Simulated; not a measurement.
## Ti$_{3}$SiN$_{3}$: single-point calculation

Ti$_{3}$SiN$_{3}$ (slab, 7 atoms in the cell), computed with DFT, PBE, plane waves, PAW, PAW set soft_1, Ueff = 5 eV on Ti d, no spin polarisation.

The structure derives from an entry of the Crystallography Open Database. Figures and captions count atoms from 1; the log counts them from 0 in places.

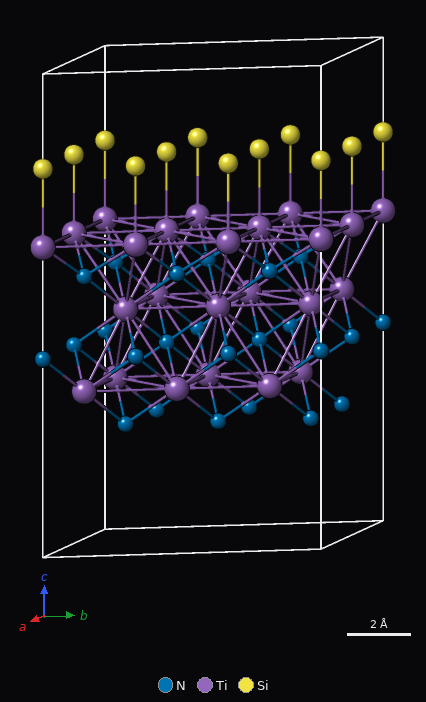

Figure 1. The structure (ball-and-stick view of the 2 × 3 repeat of the cell, with the vacuum cut short, seen slightly off an axis).

### Key numbers

| quantity | value |
| --- | --- |
| outcome | converged |
| electrons treated | 55 |
| free energy | −9277.7382 eV |
| Fermi energy | 2.990 eV |
| gap on the k-point mesh | none (metallic) |
| largest force (length of the vector) | 6.350 eV/Å |
| hardware | 2 threads of Arm Neoverse V2, 24 GiB of memory available, shared host |
| wall time | 7.2 s (CPU time 14 s) |
| peak memory | 0.42 GiB |

### Notes

Settings chosen away from the usual ones: hamiltonian.hubbard set to {"sites": [{"species": "Ti", "l": "d", "u_eff": 5.0}], "double_counting": "fll"}. The cell holds an odd number of electrons but the run has no spin polarisation, so it comes out as a metal.

### Input file
```yaml
crystal:
  lattice:
    - [3.0028555065, 0.0, 0.0]
    - [-1.5014277533, 2.6005491525, 0.0]
    - [0.0, 0.0, 21.5541471922]
  atoms:
    - { symbol: "N", position: [0.3333333333, 0.6666666667, 0.1855791354] }
    - { symbol: Ti, position: [0.6666666667, 0.3333333333, 0.242454994] }
    - { symbol: "N", position: [0.0, 0.0, 0.2993308525] }
    - { symbol: Ti, position: [0.3333333333, 0.6666666667, 0.357509783] }
    - { symbol: "N", position: [0.6666666667, 0.3333333333, 0.4147299352] }
    - { symbol: Ti, position: [0.0, 0.0, 0.4664599858] }
    - { symbol: Si, position: [0.0, 0.0, 0.5840032703] }
basis:
  ecutwfc: 420
kpoints:
  mp_grid: { grid: [9, 9, 1] }
hamiltonian:
  xc: pbe
  pseudopotentials: { kind: paw, paw: { folder: soft_1 } }
  hubbard: { sites: [{ species: Ti, l: d, u_eff: 5.0 }], double_counting: fll }
scf:
  occupations: { method: gaussian, width: 0.1 }
output:
  forces: true
  eigenvalues: true
efield:
  axis: 3
  dipole_correction: true
  ramp_width: 0.04
```

Launch command:
```bash
dft run input.yaml --threads 2 --pin off --max-ram 6144MiB --backend cpu --events-out ev --progress --plain --runs-dir out
```

### What the program printed
```
N: projections on atomic orbitals take those of the free atom [He] 2s2 2p3, of charge +0.00 (hamiltonian.pseudopotentials.projection_atoms); the dataset's partial waves leave at most 9.7e-9 of an orbital's norm unspanned inside its sphere
Ti: projections on atomic orbitals take those of the free atom [Ne] 3s2 3p6 3d2 4s2, of charge +0.00 (hamiltonian.pseudopotentials.projection_atoms); the dataset's partial waves leave at most 4.5e-7 of an orbital's norm unspanned inside its sphere
Si: projections on atomic orbitals take those of the free atom [Ne] 3s2 3p2, of charge +0.00 (hamiltonian.pseudopotentials.projection_atoms); the dataset's partial waves leave at most 4.7e-8 of an orbital's norm unspanned inside its sphere
Engine: dft, aarch64-unknown-linux-gnu
Pseudopotentials: kind: paw
Pseudopotential: N, paw, valence charge 5, recommended cutoff 420 eV (normal), [file]
Pseudopotential: Ti, paw, valence charge 12, recommended cutoff 420 eV (normal), [file]
Pseudopotential: Si, paw, valence charge 4, recommended cutoff 420 eV (normal), [file]
Functional definition: PBE
  parameter kappa = 0.804
  parameter beta = 0.06672455060314922
  exchange = pbe_x(kappa = kappa, mu = beta*pi^2/3)
  correlation = pbe_c(beta = beta)
Crystal: 7 atoms, lattice volume = 168.318 Å³
Basis set: ecut = 420 eV, 3205 PW (Γ), exchange–correlation on 48×48×300 points (8 copies of the dense FFT grid, shifted against one another)
Bands: 35, of which v1, the nominal top of the filled ones, is band 28 counted from 1 (27 counted from 0)
Symmetry: 6 space group operations
Space group: P3m1 (ITA 156), of the structure as read, at distance tolerance 5.5e-5 Å
k-points: 12 of 81 (time reversal used)
Non-local potential: N, projectors of the file, l = 0: 2, l = 1: 2, l = 2: 1
Non-local potential: Ti, projectors of the file, l = 0: 3, l = 1: 2, l = 2: 3, l = 3: 1
Non-local potential: Si, projectors of the file, l = 0: 2, l = 1: 2, l = 2: 1
PAW form: soft (Blöchl's): semilocal exchange-correlation on the pseudo side does not see the compensation charge
PAW one-centre angular grid: N, 110 points (default); XC on 64 Gauss nodes
PAW one-centre angular grid: Ti, 590 points (default); XC on 64 Gauss nodes
PAW one-centre angular grid: Si, 110 points (default); XC on 64 Gauss nodes
Initial density: superposition of atomic densities (neutral atoms: chi_scale 0, normalization atom)
Initial wavefunctions: pseudopotential atomic-orbital guess
Functional: x = pbe(κ = 0.804, μ = 0.2195149727645171), c = pbe(β = 0.06672455060314922)
SCF iter   1: F=—  HF=-9288.866287 eV  |F-HF|=—  |Δ(HF+E_count)|=         —  Δρ=1.43e-1  dr2=7.39e1  ethr=3.10e-3  p=-0.000 e·Å  D=-5.65e-7 V/Å  ΔV_dip=0.00 eV  dr2_dipole=2.64e1  V_vac-E_F(+/−)=6.86/6.86 eV  ⟨swp⟩=8.6  Hψ=2215  notcnv=0
efield: sawtooth ramp at fractional position 0.8648 (placed from the atoms, in the widest stretch of the axis that holds none; the zero of the levels goes with the place), width 0.0400; the density the first Hamiltonian is built on has a dipole p = -0.000 e·Å; the dipole correction subtracts the counter field D = -5.65e-7 V/Å, which shifts the + side's vacuum level by +0.00 eV against the − side's; the planar-averaged density in the ramp window peaks in size at 2.9e-6 e/Å³
preconditioner: auto → LDOS  [metal: Δε(μ)=0.055 eV  Ē_g=10.050 eV  σ=0.100 eV  W_gap=0.29  n_scr=14 (ndim 8)  ℏωp=15.9 eV  f_vac=0.450  D(μ)=3.10/eV (n_scr^D=12)  β→1.0]
SCF iter   2: F=—  HF=-9326.689612 eV  |F-HF|=—  |Δ(HF+E_count)|=    3.78e1  Δρ=3.59e-1  dr2=4.37e2  ethr=3.10e-3  p=0.380 e·Å  D=4.09e-1 V/Å  ΔV_dip=-8.81 eV  dr2_dipole=2.82e1  V_vac-E_F(+/−)=6.26/15.07 eV  ⟨swp⟩=9.2  Hψ=1821  notcnv=0  defer=30  recentre
SCF iter   3: F=—  HF=-9279.260875 eV  |F-HF|=—  |Δ(HF+E_count)|=    4.74e1  Δρ=4.99e-2  dr2=2.01e1  ethr=3.10e-3  p=0.067 e·Å  D=7.21e-2 V/Å  ΔV_dip=-1.55 eV  dr2_dipole=1.12e1  V_vac-E_F(+/−)=6.30/7.85 eV  ⟨swp⟩=7.9  Hψ=1571  notcnv=0  defer=12
SCF iter   4: F=—  HF=-9278.421347 eV  |F-HF|=—  |Δ(HF+E_count)|=   8.40e-1  Δρ=4.71e-2  dr2=5.29e1  ethr=3.10e-3  p=0.140 e·Å  D=1.51e-1 V/Å  ΔV_dip=-3.25 eV  dr2_dipole=2.25e1  V_vac-E_F(+/−)=5.21/8.46 eV  ⟨swp⟩=5.4  Hψ=1009  notcnv=0  defer=22  recentre
SCF iter   5: F=—  HF=-9277.969394 eV  |F-HF|=—  |Δ(HF+E_count)|=   4.52e-1  Δρ=2.05e-2  dr2=5.95e0  ethr=3.10e-3  p=0.105 e·Å  D=1.13e-1 V/Å  ΔV_dip=-2.44 eV  dr2_dipole=3.69e0  V_vac-E_F(+/−)=5.68/8.12 eV  ⟨swp⟩=4.4  Hψ=824  notcnv=0  defer=14
SCF iter   6: F=—  HF=-9277.808038 eV  |F-HF|=—  |Δ(HF+E_count)|=   1.61e-1  Δρ=1.51e-2  dr2=1.18e0  ethr=3.10e-3  p=0.147 e·Å  D=1.58e-1 V/Å  ΔV_dip=-3.40 eV  dr2_dipole=2.45e-1  V_vac-E_F(+/−)=4.92/8.31 eV  ⟨swp⟩=3.6  Hψ=795  notcnv=0  defer=17
SCF iter   7: F=—  HF=-9277.744142 eV  |F-HF|=—  |Δ(HF+E_count)|=   6.39e-2  Δρ=7.62e-3  dr2=4.46e-1  ethr=2.14e-3  p=0.143 e·Å  D=1.54e-1 V/Å  ΔV_dip=-3.31 eV  dr2_dipole=2.21e-1  V_vac-E_F(+/−)=4.92/8.23 eV  ⟨swp⟩=4.1  Hψ=711  notcnv=0  defer=19
SCF iter   8: F=—  HF=-9277.732716 eV  |F-HF|=—  |Δ(HF+E_count)|=   1.14e-2  Δρ=3.55e-3  dr2=4.51e-2  ethr=8.12e-4  p=0.145 e·Å  D=1.56e-1 V/Å  ΔV_dip=-3.37 eV  dr2_dipole=1.14e-2  V_vac-E_F(+/−)=4.93/8.29 eV  ⟨swp⟩=3.2  Hψ=574  notcnv=0  defer=19
SCF iter   9: F=—  HF=-9277.742970 eV  |F-HF|=—  |Δ(HF+E_count)|=   1.03e-2  Δρ=4.61e-3  dr2=1.86e-1  ethr=8.20e-5  p=0.147 e·Å  D=1.58e-1 V/Å  ΔV_dip=-3.40 eV  dr2_dipole=9.17e-2  V_vac-E_F(+/−)=4.92/8.32 eV  ⟨swp⟩=3.2  Hψ=795  notcnv=0  defer=21  recentre
SCF iter  10: F=—  HF=-9277.739709 eV  |F-HF|=—  |Δ(HF+E_count)|=   3.26e-3  Δρ=3.06e-3  dr2=5.23e-2  ethr=8.20e-5  p=0.147 e·Å  D=1.58e-1 V/Å  ΔV_dip=-3.41 eV  dr2_dipole=2.89e-2  V_vac-E_F(+/−)=4.91/8.32 eV  ⟨swp⟩=2.5  Hψ=738  notcnv=0  defer=18
SCF iter  11: F=—  HF=-9277.738439 eV  |F-HF|=—  |Δ(HF+E_count)|=   1.27e-3  Δρ=1.66e-3  dr2=2.25e-2  ethr=8.20e-5  p=0.146 e·Å  D=1.57e-1 V/Å  ΔV_dip=-3.38 eV  dr2_dipole=1.45e-2  V_vac-E_F(+/−)=4.92/8.30 eV  ⟨swp⟩=1.9  Hψ=475  notcnv=0  defer=18
SCF iter  12: F=—  HF=-9277.738154 eV  |F-HF|=—  |Δ(HF+E_count)|=   2.84e-4  Δρ=6.74e-4  dr2=8.44e-4  ethr=4.10e-5  p=0.144 e·Å  D=1.55e-1 V/Å  ΔV_dip=-3.34 eV  dr2_dipole=1.65e-4  V_vac-E_F(+/−)=4.94/8.29 eV  ⟨swp⟩=1.9  Hψ=438  notcnv=0  defer=18
SCF iter  13: F=—  HF=-9277.738099 eV  |F-HF|=—  |Δ(HF+E_count)|=   5.51e-5  Δρ=3.27e-4  dr2=1.25e-4  ethr=1.53e-6  p=0.144 e·Å  D=1.55e-1 V/Å  ΔV_dip=-3.34 eV  dr2_dipole=2.01e-5  V_vac-E_F(+/−)=4.94/8.28 eV  ⟨swp⟩=2.4  Hψ=679  notcnv=0  defer=18
SCF iter  14: F=—  HF=-9277.738146 eV  |F-HF|=—  |Δ(HF+E_count)|=   4.64e-5  Δρ=1.83e-4  dr2=4.38e-5  ethr=2.27e-7  p=0.144 e·Å  D=1.55e-1 V/Å  ΔV_dip=-3.35 eV  dr2_dipole=2.09e-9  V_vac-E_F(+/−)=4.94/8.29 eV  ⟨swp⟩=2.2  Hψ=611  notcnv=0  defer=18
SCF iter  15: F=—  HF=-9277.738192 eV  |F-HF|=—  |Δ(HF+E_count)|=   4.70e-5  Δρ=1.10e-4  dr2=3.31e-5  ethr=7.97e-8  p=0.145 e·Å  D=1.55e-1 V/Å  ΔV_dip=-3.35 eV  dr2_dipole=1.09e-6  V_vac-E_F(+/−)=4.94/8.29 eV  ⟨swp⟩=3.2  Hψ=816  notcnv=0  defer=18
SCF iter  16: F=—  HF=-9277.738201 eV  |F-HF|=—  |Δ(HF+E_count)|=   8.85e-6  Δρ=8.32e-5  dr2=1.66e-5  ethr=6.02e-8  p=0.145 e·Å  D=1.55e-1 V/Å  ΔV_dip=-3.35 eV  dr2_dipole=1.80e-8  V_vac-E_F(+/−)=4.94/8.29 eV  ⟨swp⟩=2.2  Hψ=622  notcnv=0  defer=18
SCF iter  17: F=—  HF=-9277.738201 eV  |F-HF|=—  |Δ(HF+E_count)|=   7.65e-7  Δρ=4.54e-5  dr2=5.50e-6  ethr=3.01e-8  p=0.145 e·Å  D=1.55e-1 V/Å  ΔV_dip=-3.35 eV  dr2_dipole=1.94e-6  V_vac-E_F(+/−)=4.94/8.29 eV  ⟨swp⟩=2.1  Hψ=588  notcnv=0  defer=18
SCF iter  18: F=—  HF=-9277.738201 eV  |F-HF|=—  |Δ(HF+E_count)|=   5.77e-7  Δρ=2.15e-5  dr2=9.92e-7  ethr=9.99e-9  p=0.145 e·Å  D=1.55e-1 V/Å  ΔV_dip=-3.35 eV  dr2_dipole=2.52e-9  V_vac-E_F(+/−)=4.94/8.29 eV  ⟨swp⟩=2.1  Hψ=597  notcnv=0  defer=18
SCF iter  19: F=—  HF=-9277.738201 eV  |F-HF|=—  |Δ(HF+E_count)|=   3.44e-7  Δρ=1.87e-5  dr2=1.19e-6  ethr=1.80e-9  p=0.145 e·Å  D=1.55e-1 V/Å  ΔV_dip=-3.35 eV  dr2_dipole=5.76e-8  V_vac-E_F(+/−)=4.94/8.29 eV  ⟨swp⟩=2.9  Hψ=701  notcnv=0  defer=18
SCF iter  20: F=—  HF=-9277.738201 eV  |F-HF|=—  |Δ(HF+E_count)|=   3.40e-8  Δρ=1.07e-5  dr2=5.32e-7  ethr=1.80e-9  p=0.145 e·Å  D=1.55e-1 V/Å  ΔV_dip=-3.35 eV  dr2_dipole=1.34e-7  V_vac-E_F(+/−)=4.94/8.29 eV  ⟨swp⟩=2.2  Hψ=550  notcnv=0  defer=18
SCF iter  21: F=-9277.738202 eV  HF=-9277.738202 eV  |F-HF|=3.80e-9  |Δ(HF+E_count)|=   9.19e-8  Δρ=4.79e-6  dr2=5.38e-8  ethr=1.82e-10  p=0.145 e·Å  D=1.55e-1 V/Å  ΔV_dip=-3.35 eV  dr2_dipole=4.96e-13  V_vac-E_F(+/−)=4.94/8.29 eV  ⟨swp⟩=17.2  Hψ=2626  notcnv=0
SCF 1 converged in 21 iterations: F = -9277.738202 eV  dr2 = 5.38e-8
  greatest PAW one-centre occupation: 0.999 electrons in one spin orbital (limit 2), on the Ti atom at site 1 (counted from 0), in its partial waves of l = 0
```

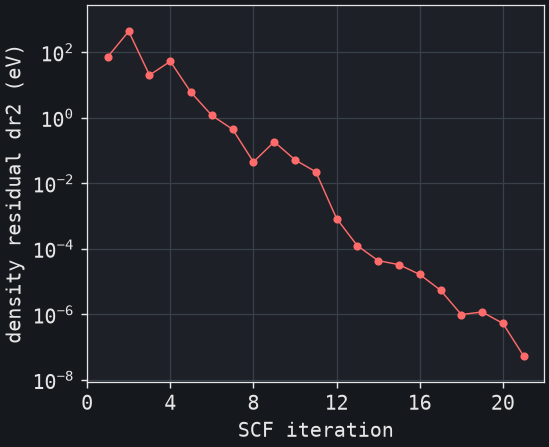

Figure 2. Convergence of the self-consistent field: density residual dr2 against the SCF iteration. The residual falls unevenly and jumps up by a factor of two or more 3 times on the way down.

```
SCF converged after 21 iterations
Free energy (F): -9277.738202 eV
Harris-Foulkes:  -9277.738202 eV  (|F-HF|=3.80e-9)
Internal energy: -9277.717298 eV  (E = F + TS)
E sigma→0 (E₀):  -9277.727750 eV
Entropy (-TS):   -0.020903 eV (-2.986 meV/atom)
Fermi energy:    2.989920 eV
Dipole field:    D = 0.155416 V/Å  (p = 0.144565 e·Å, saw-weighted, corrected)
Work function:   Φ+ = 4.9373 eV   Φ− = 8.2872 eV
Levels:          The Fermi level and band energies are counted from a zero that moves with the ramp; work functions are not
--- Per-component energies (eV) ---
  E_band       = -983.729764
  E_kinetic    = 1258.691903
  E_local      = -49969.767696  (includes V_loc(G=0)·N_el)
  E_nonlocal   = 304.354615
  E_hartree    = 24347.414748
  E_xc         = -583.578743
  E_vxc        = -710.520142  (∫ρ·V_xc dr)
  E_hubbard    = 13.873809  (on-site DFT+U / exact-exchange correction)
  E_vhub       = 8.196771  (the Hubbard potential's part of the band-sum identity)
  E_paw        = -4015.993820  (= ΣΔE_a)
  E_vpaw       = -574.681948  (= ΣTr[D̂ρ^β])
  E_aug_tail   = 0.002323  (compensation charges beyond the density's cutoff)
  E_efield     = 0.011234  (sawtooth field / dipole correction)
  E_vefield    = 5.155143  (∫n·V_field dr)
  E_ewald      = 19367.274328
  E_smearing   = -0.020903  (= −TS)
  E_closure    = -0.000000  (closes the sum)
  Σ components = -9277.738202   (vs F -9277.738202, Δ=0.00e0)
--- Forces (eV/Å), atoms counted from 1 ---
  atom   1  N      0.00000000     0.00000000     4.50805110
  atom   2  Ti    -0.00000000     0.00000000    -6.35032742
  atom   3  N      0.00000000     0.00000000     1.48162879
  atom   4  Ti    -0.00000000    -0.00000000    -0.24186299
  atom   5  N     -0.00000000    -0.00000000    -0.53457823
  atom   6  Ti     0.00000000     0.00000000     1.10584413
  atom   7  Si     0.00000000     0.00000000     0.03119955
  max |Σ_I F_I| component: 4.51e-5 eV/Å
--- Band table (eV; the first three rows and the last of 12) ---
  k-point 0: bands = ["-55.9270", "-55.1526", "-54.7956", "-32.2561", "-31.9908", "-31.9908", "-31.3197", "-31.3197", "-31.2491", "-31.0648", "-30.8001", "-30.8001", "-13.8249", "-12.5831", "-9.3039", "-6.8984", "-4.3484", "-2.0133", "-2.0133", "-1.7283", "-0.5507", "-0.5507", "-0.1110", "1.8350", "2.6969", "2.6969", "3.0714", "3.4671", "3.4671", "4.2891", "4.6918", "4.6918", "5.3126", "5.3126", "5.7231"]
  k-point 1: bands = ["-55.9196", "-55.1452", "-54.7896", "-32.2403", "-32.0466", "-32.0025", "-31.3710", "-31.3307", "-31.2383", "-31.0557", "-30.8510", "-30.8111", "-13.6599", "-12.5107", "-9.2295", "-6.6443", "-4.1578", "-2.4358", "-1.9738", "-1.4740", "-1.0473", "-0.6323", "0.1178", "1.6763", "2.2790", "2.6660", "3.0140", "3.4519", "3.5483", "4.3961", "4.8746", "4.8753", "5.2116", "5.2180", "5.7764"]
  k-point 2: bands = ["-55.9001", "-55.1260", "-54.7732", "-32.2065", "-32.1810", "-32.0323", "-31.4956", "-31.3585", "-31.2165", "-31.0336", "-30.9780", "-30.8389", "-13.2391", "-12.3391", "-9.0291", "-5.8952", "-3.7027", "-2.9943", "-1.9888", "-1.9201", "-1.3784", "-0.8151", "0.7139", "1.2179", "1.9687", "2.5536", "2.6120", "3.1503", "4.0016", "4.5243", "4.6765", "4.8197", "5.5667", "5.5890", "5.8342"]
  k-point 11: bands = ["-55.8562", "-55.0845", "-54.7319", "-32.3051", "-32.3017", "-32.1147", "-31.6334", "-31.5702", "-31.1748", "-31.0951", "-31.0871", "-30.9781", "-12.3684", "-11.7890", "-8.3921", "-3.5048", "-3.2894", "-2.9019", "-2.2849", "-2.1868", "-1.7333", "-1.4958", "0.6737", "0.8028", "0.8070", "2.1462", "2.2186", "3.0026", "3.1484", "3.9177", "4.4016", "4.4651", "5.0090", "5.9248", "6.1921"]
Occupation matrices written to [file]
```

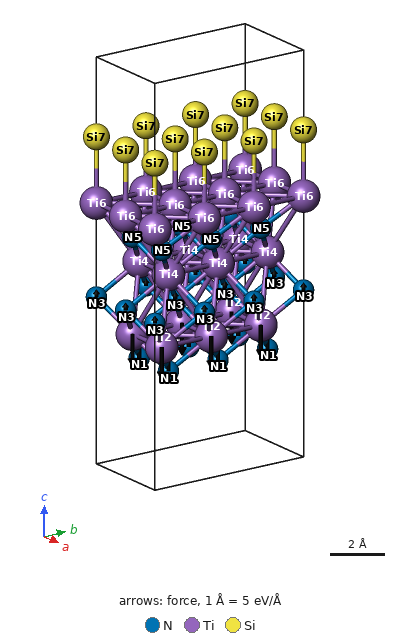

Figure 3. Forces on the atoms as black arrows (ball-and-stick view of the 2 × 3 repeat of the cell, with the vacuum cut short, seen slightly off an axis; atoms are numbered from 1 in the order of the input); the smallest are left out. The largest act on Ti2 (6.35 eV/Å); N1 (4.51 eV/Å). The geometry is not a stationary point of this energy.

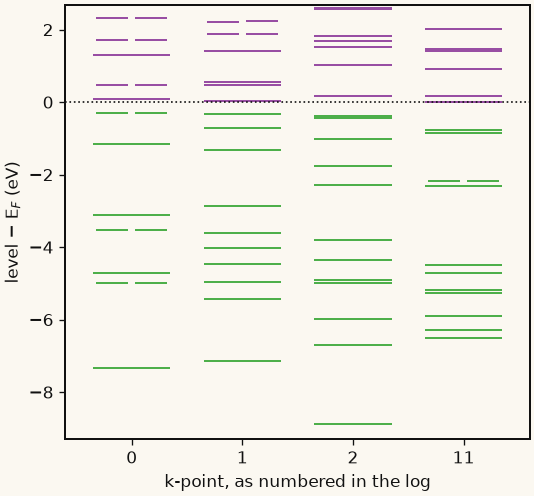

Figure 4. Kohn–Sham levels near the Fermi level (dotted) at the few k-points that the log prints; levels within 0.02 eV of each other stand side by side. The system is metallic on the full mesh.
